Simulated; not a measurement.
# Predicting a coupling of Ca2CoSi2O7 from a short series in U

One exchange coupling of Ca2CoSi2O7 was computed for several values of U. Fit a simple law to all rows but one, and predict the row left out.

Method: PBEsol with U = 3.5 eV on Co d; plane-wave spin-polarised DFT, collinear, default PAW files, exchange couplings from one run's states.

In doubt: couplings from runs with rigid moments are approximate, which bears on exchange couplings and what follows from them; warnings of the run leave room for a lower electronic state (in some of the runs), so energies may not be the lowest and differences between runs may mislead.

## 1. Starting point

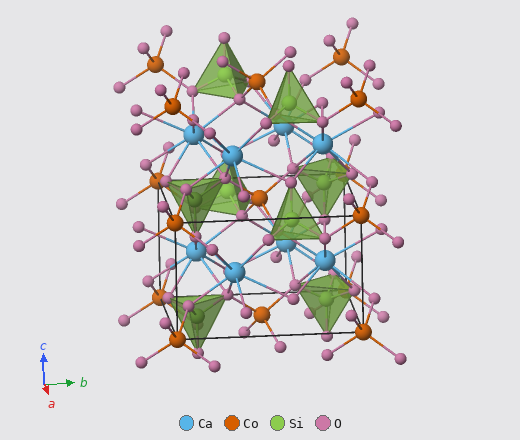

Start, viewed slightly off an axis; calcium blue, cobalt orange, silicon green, oxygen pink. 1×1×2 cells are drawn. Some periodic images of atoms are drawn too.

## 2. The reference run

Input file input.yaml:

```yaml
crystal:
  lattice:
    - [7.8444, 0.0, 0.0]
    - [0.0, 7.8444, 0.0]
    - [0.0, 0.0, 5.0265]
  atoms:
    - { symbol: Ca, position: [0.331, 0.169, 0.506] }
    - { symbol: Ca, position: [0.169, 0.669, 0.494] }
    - { symbol: Ca, position: [0.669, 0.831, 0.506] }
    - { symbol: Ca, position: [0.831, 0.331, 0.494] }
    - { symbol: Co, position: [0.0, 0.0, 0.0], spin: 2.4 }
    - { symbol: Co, position: [0.5, 0.5, 0.0], spin: -2.4 }
    - { symbol: Si, position: [0.1391, 0.3609, 0.9383] }
    - { symbol: Si, position: [0.3609, 0.8609, 0.0617] }
    - { symbol: Si, position: [0.8609, 0.6391, 0.9383] }
    - { symbol: Si, position: [0.6391, 0.1391, 0.0617] }
    - { symbol: O, position: [0.0, 0.5, 0.823] }
    - { symbol: O, position: [0.5, 0.0, 0.177] }
    - { symbol: O, position: [0.1399, 0.3601, 0.2554] }
    - { symbol: O, position: [0.3601, 0.8601, 0.7446] }
    - { symbol: O, position: [0.8601, 0.6399, 0.2554] }
    - { symbol: O, position: [0.6399, 0.1399, 0.7446] }
    - { symbol: O, position: [0.0795, 0.1896, 0.7864] }
    - { symbol: O, position: [0.1896, 0.9205, 0.2136] }
    - { symbol: O, position: [0.9205, 0.8104, 0.7864] }
    - { symbol: O, position: [0.8104, 0.0795, 0.2136] }
    - { symbol: O, position: [0.5795, 0.3104, 0.2136] }
    - { symbol: O, position: [0.6896, 0.5795, 0.7864] }
    - { symbol: O, position: [0.4205, 0.6896, 0.2136] }
    - { symbol: O, position: [0.3104, 0.4205, 0.7864] }
magnetization:
  spin_polarized: true
kpoints:
  mp_grid: { grid: [4, 4, 6] }
  band_path:
    path:
      - [0.0, 0.0, 0.0]
      - [0.5, 0.0, 0.0]
      - [0.5, 0.5, 0.0]
      - [0.0, 0.0, 0.0]
      - [0.0, 0.0, 0.5]
      - [0.5, 0.5, 0.5]
      - [0.0, 0.5, 0.0]
    npoints: 11
hamiltonian:
  xc: pbesol
  hubbard:
    sites: [{ species: Co, l: d, u_eff: 3.5, starting_ns: occupation_matrices }]
scf:
  occupations: { method: fermi_dirac, width: 0.02 }
  lower_state_search: "off"
output:
  write_bands: true
  eigenstates:
    nscf_kmesh: { grid: [4, 4, 6] }
    top_band: c130
    exchange_couplings: { magnetic: [{ species: Co }], moments: rigid }
checkpoint:
  read: ground.run
```

Launch:

```
$ dft run input.yaml --threads 32 --pin off --max-ram 92160MiB --backend cuda --events-out ev --progress --plain --runs-dir out --max-vram 78GiB
```

Numbers of over 12 decimals in the logs are rounded to 6 here.

Output:

```text
[...]
k-point 1 ↑: bands = [... 83 lower, 5.6838, 5.7962, 6.1846, 6.4563, 10.0739, 10.2595, 10.2595, 10.3094, ... 23 higher]
  k-point 2 ↑: bands = [... 83 lower, 5.6815, 5.8511, 6.1838, 6.4325, 10.2591, 10.2591, 10.3148, 10.7810, ... 23 higher]
  k-point 23 ↓: bands = [... 83 lower, 5.6102, 5.8204, 6.2119, 6.5561, 10.2396, 10.2396, 10.3233, 11.8267, ... 23 higher]
Occupation matrices written to <dir>
[key lines of the parts left out:]
SCF converged after 13 iterations
Magnetization: 0.0000 μB (87.0000 up, 87.0000 down)
Free energy (F): -27724.547682 eV
Fermi energy:    8.200889 eV
```

Run time: 9.6 s. Hardware: 1 × NVIDIA GB200 with 32 threads of Arm Neoverse V2, shared host; peak memory 2.3 GiB.

The state is antiferromagnetic, the couplings are taken by the formula for rigid moments, and E = −Σ J_ij e_i·e_j over ordered pairs of unit vectors. The series follows the Co–Co pairs at 5.55 Å that are the strongest in this run. The other runs read the same saved state with another U_eff and converge it again.

## 3. The series

| U (eV) | J (meV) | mean-field temperature (K) | largest moment (μB) | cheapest rotation on the mesh | gap |
| --- | --- | --- | --- | --- | --- |
| 0 | -1.624 | 50.5 | 2.32 | not negative | open |
| 2.1 | ? | ? | ? | ? | ? |
| 3.5 | -0.7149 | 22.0 | 2.43 | not negative | open |
| 4.9 | -0.5157 | 15.9 | 2.46 | not negative | open |

The cheapest rotation is the lowest energy of a small turn of the moments; a negative one marks a state that is not the lowest by its couplings. Wanted: J at U = 2.1 eV.

## 4. The fit

As a first guess: antiferromagnetic exchange by virtual hops, direct or through an anion, goes as t²/(U + Δ) in its simplest form, with a hopping t and an offset Δ that U does not change. Then 1/|J| is a straight line in U: 1/|J| = a + b U.

| x = U | y = 1/\|J\| | x − x̄ | y − ȳ | fit |
| --- | --- | --- | --- | --- |
| 0 | 0.6158 | -2.80 | -0.702 | 0.5866 |
| 3.5 | 1.399 | 0.700 | 0.0809 | 1.501 |
| 4.9 | 1.939 | 2.1 | 0.621 | 1.866 |

With x̄ = 2.800 and ȳ = 1.318, least squares gives b = Σ(x − x̄)(y − ȳ)/Σ(x − x̄)² = 0.2612 and a = ȳ − b x̄ = 0.5866. At x = 2.1 the line gives y = 1.135, so J = -0.881 meV.

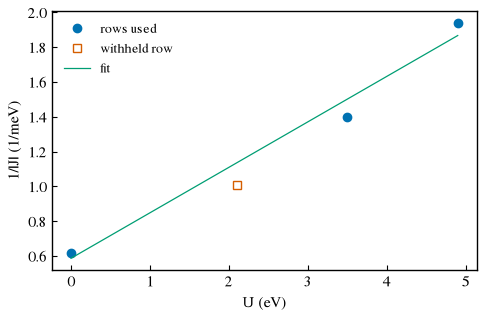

The straight-line fit, with the withheld run beside it.

## 5. Results

- J predicted by the fit: -0.881 meV
- J of the withheld run: -0.993 meV
- mean-field temperature of the withheld run: 30.7 K
- largest moment of the withheld run: 2.39 μB
- its cheapest rotation and gap: not negative, open

The fit predicts -0.881 meV, and the withheld run gave -0.993 meV: a miss of 11 %. The line holds the rows used within 7 % of J. No offset Δ is read from this fit.

Caveats: Couplings at rigid moments can miss size and sign. Temperatures are mean-field values for classical spins, which lie above the model's own transition. Against total energies, these couplings put the other orders at 5.8 meV («ferro ++», self-consistent 4.9) a magnetic atom above «antiferro +−» (free energies at a smearing of 0.02 eV; pairs out to 11.1 Å, the last 1 Å of which moves the sums by up to 1.0e-4 meV; q in fractions of the reciprocal vectors of the smallest cell). The cell is a database entry; whether it is the phase that this substance takes at low temperature was not checked, so the results belong to this structure alone. The program's own search for lower states was off in the run that this rests on.

[Logs and program files are shortened in this print: banners, set-up blocks, solver, clock and traceback lines can be left out without a mark of their own.]

[Logs are printed without paths, hosts, clocks, repeated set-up lines and the standing remarks that a program may print on its own settings, such as how far it seeks lower states.]

[Hosts, paths, dates, database ids (printed as entryN), source tags and the programs' standing remarks are cut or masked in the printed files.]

[Where a cell is said to come from a database of computed structures, the database is the Materials Project.]
